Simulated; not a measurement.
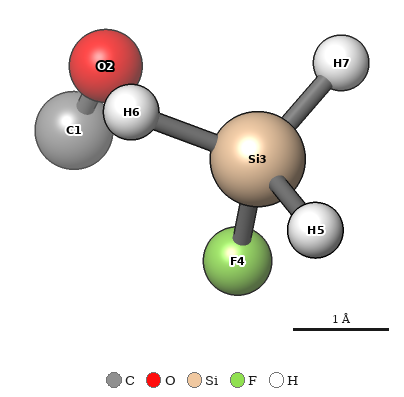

Figure 1. The structure as given in the input (ball-and-stick view, seen at a tilt; atoms are numbered from 1 in the order of the input). Bond lengths as drawn: C–O 1.13 Å, F–Si 1.61 Å and H–Si 1.45 Å.

CH3FOSi: geometry relaxation

System: CH3FOSi, SMILES [C-]#[O+].[SiH3]F.
Method: RKS PBE-D4/def2-SVP.

Figures and captions count atoms from 1; the log counts them from 0 in places.

**The program's output**
```
Functional definition: PBE
  name "PBE"
  cite "Perdew, Burke & Ernzerhof, Phys. Rev. Lett. 77, 3865 (1996) doi:10.1103/PhysRevLett.77.3865"
  parent pbe
  parameter kappa = 0.804
  parameter beta = 0.06672455060314922
  exchange = pbe_x(kappa = kappa, mu = beta*pi^2/3)
  correlation = pbe_c(beta = beta)
819 factors; their error is unknown
mean field evaluation 1: about -13707.4243 eV, gradient 4.1e1 eV
mean field evaluation 2: about -13699.4256 eV, gradient 8.2e1 eV
mean field evaluation 4: about -13710.2010 eV, gradient 8.2e0 eV
mean field evaluation 8: about -13710.3166 eV, gradient 3.7e-2 eV
mean field evaluation 16: about -13710.2639 eV, gradient 3.3e-5 eV
mean field -13710.26385016 eV, -503.8429033427 hartree, gradient 3.3e-5 eV, S^2 0.000000; 0 other end points of the search recorded, 0 dependent functions left out
the calculation of the forces begins
reference -13710.26388002 eV, -503.8429044402 hartree; 20, 20 occupied and 55, 55 virtual orbitals, 819 factors
relax step   1: F+E_penalty+E_count = -13710.36702322 eV  Δ(F+E_penalty+E_count) = +0.000e0 eV  max|allowed force component| = 1.346e0 eV/Å  Δτ_max = 0.0000 Å  (24 SCF iters, accepted)
these checks for a lower state are left out or cut short: starts, cluster_reference, orbital_swaps, neighbouring_geometries, increment
819 factors; their error is unknown
mean field -13710.43057375 eV, -503.8490303218 hartree, gradient 1.5e-5 eV, S^2 0.000000; 0 other end points of the search recorded, 0 dependent functions left out
the calculation of the forces begins
reference -13710.43060434 eV, -503.8490314458 hartree; 20, 20 occupied and 55, 55 virtual orbitals, 819 factors
relax step   2: F+E_penalty+E_count = -13710.52857470 eV  Δ(F+E_penalty+E_count) = -1.616e-1 eV  max|allowed force component| = 5.694e-1 eV/Å  Δτ_max = 0.1956 Å  (33 SCF iters, accepted)
these checks for a lower state are left out or cut short: starts, cluster_reference, orbital_swaps, neighbouring_geometries, increment
819 factors; their error is unknown
mean field evaluation 32: about -13710.4397 eV, gradient 1.5e-5 eV
mean field -13710.43972629 eV, -503.8493666714 hartree, gradient 1.5e-5 eV, S^2 0.000000; 0 other end points of the search recorded, 0 dependent functions left out
the calculation of the forces begins
reference -13710.43975674 eV, -503.8493677902 hartree; 20, 20 occupied and 55, 55 virtual orbitals, 819 factors
relax step   3: F+E_penalty+E_count = -13710.53504118 eV  Δ(F+E_penalty+E_count) = -6.466e-3 eV  max|allowed force component| = 1.184e0 eV/Å  Δτ_max = 0.1398 Å  (33 SCF iters, accepted)
these checks for a lower state are left out or cut short: starts, cluster_reference, orbital_swaps, neighbouring_geometries, increment
819 factors; their error is unknown
mean field -13710.44468663 eV, -503.8495489605 hartree, gradient 1.6e-5 eV, S^2 0.000000; 0 other end points of the search recorded, 0 dependent functions left out
the calculation of the forces begins
reference -13710.44471686 eV, -503.8495500714 hartree; 20, 20 occupied and 55, 55 virtual orbitals, 819 factors
relax step   4: F+E_penalty+E_count = -13710.54071927 eV  Δ(F+E_penalty+E_count) = -5.678e-3 eV  max|allowed force component| = 6.424e-1 eV/Å  Δτ_max = 0.0714 Å  (28 SCF iters, accepted)
these checks for a lower state are left out or cut short: starts, cluster_reference, orbital_swaps, neighbouring_geometries, increment
819 factors; their error is unknown
mean field -13710.44850446 eV, -503.8496892630 hartree, gradient 1.5e-5 eV, S^2 0.000000; 0 other end points of the search recorded, 0 dependent functions left out
the calculation of the forces begins
reference -13710.44853472 eV, -503.8496903753 hartree; 20, 20 occupied and 55, 55 virtual orbitals, 819 factors
relax step   5: F+E_penalty+E_count = -13710.54404567 eV  Δ(F+E_penalty+E_count) = -3.326e-3 eV  max|allowed force component| = 2.778e-1 eV/Å  Δτ_max = 0.0198 Å  (27 SCF iters, accepted)
these checks for a lower state are left out or cut short: starts, cluster_reference, orbital_swaps, neighbouring_geometries, increment
819 factors; their error is unknown
mean field -13710.45146130 eV, -503.8497979250 hartree, gradient 1.8e-5 eV, S^2 0.000000; 0 other end points of the search recorded, 0 dependent functions left out
the calculation of the forces begins
reference -13710.45149157 eV, -503.8497990374 hartree; 20, 20 occupied and 55, 55 virtual orbitals, 819 factors
relax step   6: F+E_penalty+E_count = -13710.54640134 eV  Δ(F+E_penalty+E_count) = -2.356e-3 eV  max|allowed force component| = 2.246e-2 eV/Å  Δτ_max = 0.0372 Å  (29 SCF iters, accepted)
819 factors; their error is unknown
mean field evaluation 64: about -13710.4514 eV, gradient 1.1e-1 eV
```

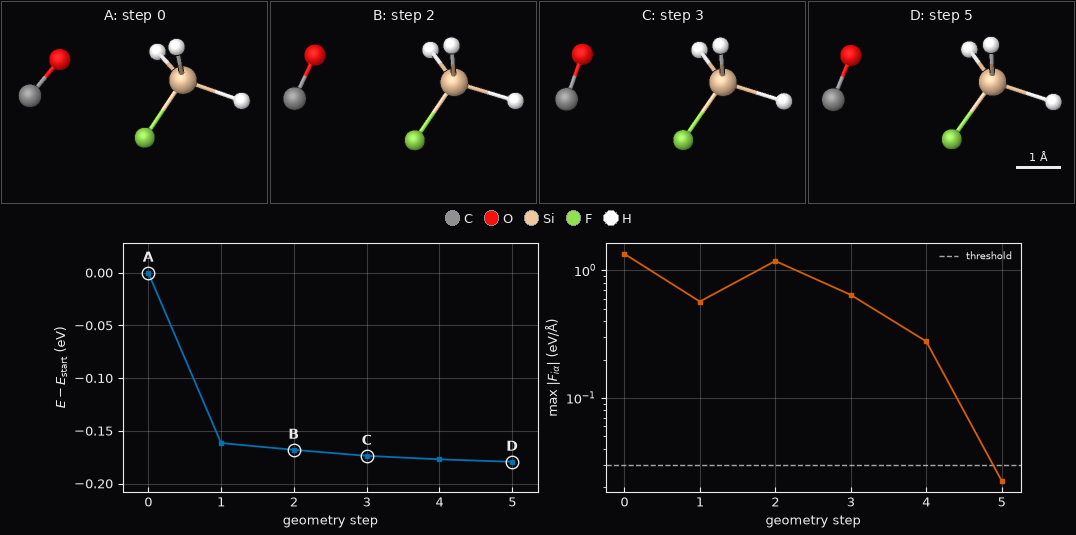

Figure 2. Frames of the relaxation (ball-and-stick view, seen at a tilt) above the curves, on which the letters mark them (the first geometry is step 0 here and step 1 in the log).

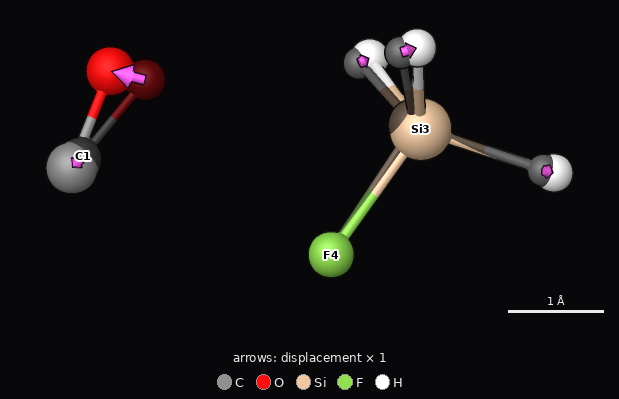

Figure 3. Start (faint) and end (solid) with the displacements as pink arrows, at true length (ball-and-stick view, seen at a tilt). The two geometries are laid on each other by the best rigid fit. Over 5 geometry steps the energy falls by 0.179 eV. Largest force component: 1.3 eV/Å at the start, 0.022 eV/Å at the end. The atom that moves furthest after the best rigid fit is O2 (0.38 Å). By element the largest moves are O 0.38 Å, H 0.18 Å, C 0.13 Å, Si 0.08 Å, F 0.04 Å. Among the contacts that change: Si3–H5 1.454 → 1.501 Å, Si3–F4 1.606 → 1.642 Å, C1–O2 1.127 → 1.143 Å. Among the angles that change: F4–Si3–H5 105.1° → 108.5°, H5–Si3–H6 113.5° → 110.2°, H6–Si3–H7 113.4° → 110.7°. (Atoms are counted from 1 in the order of the input.)

```
mean field -13710.45146130 eV, -503.8497979250 hartree, gradient 1.8e-5 eV, S^2 0.000000; 1 other end points of the search recorded, 0 dependent functions left out
the calculation of the forces begins
reference -13710.45149157 eV, -503.8497990374 hartree; 20, 20 occupied and 55, 55 virtual orbitals, 819 factors
Total energy: -13710.54643161 eV, -503.8532880194 hartree
Atom 0 at    -0.471648    -0.238909    -2.811925 Å, force    -0.001343    -0.004801    -0.011055 eV/Å
Atom 1 at     0.490543     0.186816    -2.366070 Å, force    -0.005854    -0.002721     0.011938 eV/Å
Atom 2 at     0.025605     0.030435     1.057527 Å, force     0.021976     0.022461     0.000509 eV/Å
Atom 3 at    -1.075917    -0.766788     0.137289 Å, force    -0.013328    -0.008746    -0.008016 eV/Å
Atom 4 at    -0.415570    -0.033159     2.490570 Å, force    -0.006841    -0.008910    -0.004376 eV/Å
Atom 5 at     0.086922     1.457369     0.597747 Å, force     0.003653     0.002947     0.008441 eV/Å
Atom 6 at     1.360064    -0.635664     0.894962 Å, force     0.001738    -0.000230     0.002558 eV/Å
Dipole moment:     0.228578     0.149746     0.184035 e Å
```

**Trajectory as extended XYZ (Å, eV, eV/Å), 6 frames, from step=1 to step=6**
```
7
Properties=species:S:1:pos:R:3:forces:R:3 step=1 energy=-13710.36702
C    -0.3832   -0.2047   -2.7196   -1.2838  -0.6852  -1.2449
O     0.3832    0.2047   -2.0015    1.3463   0.6939   1.0000
Si    0.0636    0.0471    0.9934   -0.0499  -0.0277  -0.0645
F    -1.0335   -0.7612    0.1436   -1.1086  -0.7971  -0.6780
H    -0.4063   -0.0060    2.3688   -0.0551   0.1215   0.9494
H     0.0650    1.3894    0.4336    0.2145   0.9313  -0.0498
H     1.3112   -0.6692    0.7818    0.9367  -0.2367   0.0878
7
Properties=species:S:1:pos:R:3:forces:R:3 step=2 energy=-13710.52858
C    -0.4142   -0.2114   -2.8203    0.5694   0.2710   0.4156
O     0.4487    0.2056   -2.1858   -0.5654  -0.2814  -0.4598
Si    0.0287    0.0251    1.0218    0.1993   0.1610   0.1720
F    -1.0905   -0.7918    0.1756   -0.4463  -0.3190  -0.3539
H    -0.3852    0.0024    2.4505   -0.0167   0.0143   0.2534
H     0.0720    1.4246    0.5173    0.0436   0.2152  -0.0319
H     1.3404   -0.6545    0.8410    0.2161  -0.0610   0.0046
7
Properties=species:S:1:pos:R:3:forces:R:3 step=3 energy=-13710.53504
C    -0.4539   -0.2223   -2.8297    1.1757   0.5157   0.6351
O     0.4934    0.1975   -2.3179   -1.1839  -0.5264  -0.6315
Si    0.0206    0.0250    1.0499    0.1616   0.1121   0.1029
F    -1.0906   -0.7852    0.1676   -0.1860  -0.1269  -0.1541
H    -0.3959   -0.0134    2.4884   -0.0163  -0.0082   0.0464
H     0.0765    1.4411    0.5661    0.0013   0.0544  -0.0032
H     1.3499   -0.6424    0.8758    0.0475  -0.0207   0.0044
7
Properties=species:S:1:pos:R:3:forces:R:3 step=4 energy=-13710.54072
C    -0.4723   -0.2199   -2.7607    0.6315   0.2594   0.2367
O     0.5192    0.1948   -2.3532   -0.6424  -0.2698  -0.2463
Si    0.0214    0.0265    1.0441    0.1085   0.0735   0.0893
F    -1.0850   -0.7831    0.1537   -0.1731  -0.1196  -0.1455
H    -0.4052   -0.0195    2.4779   -0.0142  -0.0032   0.0738
H     0.0724    1.4427    0.5646    0.0153   0.0794  -0.0113
H     1.3494   -0.6413    0.8737    0.0744  -0.0198   0.0032
7
Properties=species:S:1:pos:R:3:forces:R:3 step=5 energy=-13710.54405
C    -0.4727   -0.2190   -2.7805    0.2675   0.1055   0.0969
O     0.5124    0.1872   -2.3601   -0.2778  -0.1152  -0.1008
Si    0.0222    0.0274    1.0497    0.0849   0.0573   0.0614
F    -1.0824   -0.7807    0.1520   -0.1250  -0.0853  -0.1065
H    -0.4075   -0.0224    2.4837   -0.0121  -0.0049   0.0498
H     0.0751    1.4462    0.5741    0.0107   0.0565  -0.0050
H     1.3528   -0.6386    0.8811    0.0519  -0.0140   0.0041
7
Properties=species:S:1:pos:R:3:forces:R:3 step=6 energy=-13710.54640
C    -0.4716   -0.2389   -2.8119   -0.0013  -0.0048  -0.0111
O     0.4905    0.1868   -2.3661   -0.0059  -0.0027   0.0119
Si    0.0256    0.0304    1.0575    0.0220   0.0225   0.0005
F    -1.0759   -0.7668    0.1373   -0.0133  -0.0087  -0.0080
H    -0.4156   -0.0332    2.4906   -0.0068  -0.0089  -0.0044
H     0.0869    1.4574    0.5977    0.0037   0.0029   0.0084
H     1.3601   -0.6357    0.8950    0.0017  -0.0002   0.0026
```

This output came from the following input.

**The input**
```yaml
crystal:
  periodic: [false, false, false]
  atoms:
    - {symbol: C, position_ang: [-0.383200, -0.204700, -2.719600]}
    - {symbol: O, position_ang: [0.383200, 0.204700, -2.001500]}
    - {symbol: Si, position_ang: [0.063600, 0.047100, 0.993400]}
    - {symbol: F, position_ang: [-1.033500, -0.761200, 0.143600]}
    - {symbol: H, position_ang: [-0.406300, -0.006000, 2.368800]}
    - {symbol: H, position_ang: [0.065000, 1.389400, 0.433600]}
    - {symbol: H, position_ang: [1.311200, -0.669200, 0.781800]}
basis:
  gaussian: {orbitals: def2-SVP}
hamiltonian: {xc: pbe, dispersion: d4}
relax: {f_tol: 0.03, max_steps: 250}
```

Launch command:
```bash
dft run in.yaml --threads 4 --pin off --events-out ev --progress --plain --max-ram 9574MiB
```

**Results in brief**

| quantity | value |
| --- | --- |
| outcome | converged |
| total energy | −13710.5464 eV |
| mean-field energy | −13710.4515 eV |
| dispersion energy | −0.0949 eV |
| SCF solution under orbital rotations | stable |
| largest force (length of the vector) at the end | 0.031 eV/Å |
| dipole moment | 1.58 D |
| hardware | 4 threads of Intel Xeon @ 2.50GHz, 31 GiB of memory available, shared host |
| wall time | 4.2 s (CPU time 14 s) |
| peak memory | 0.18 GiB |
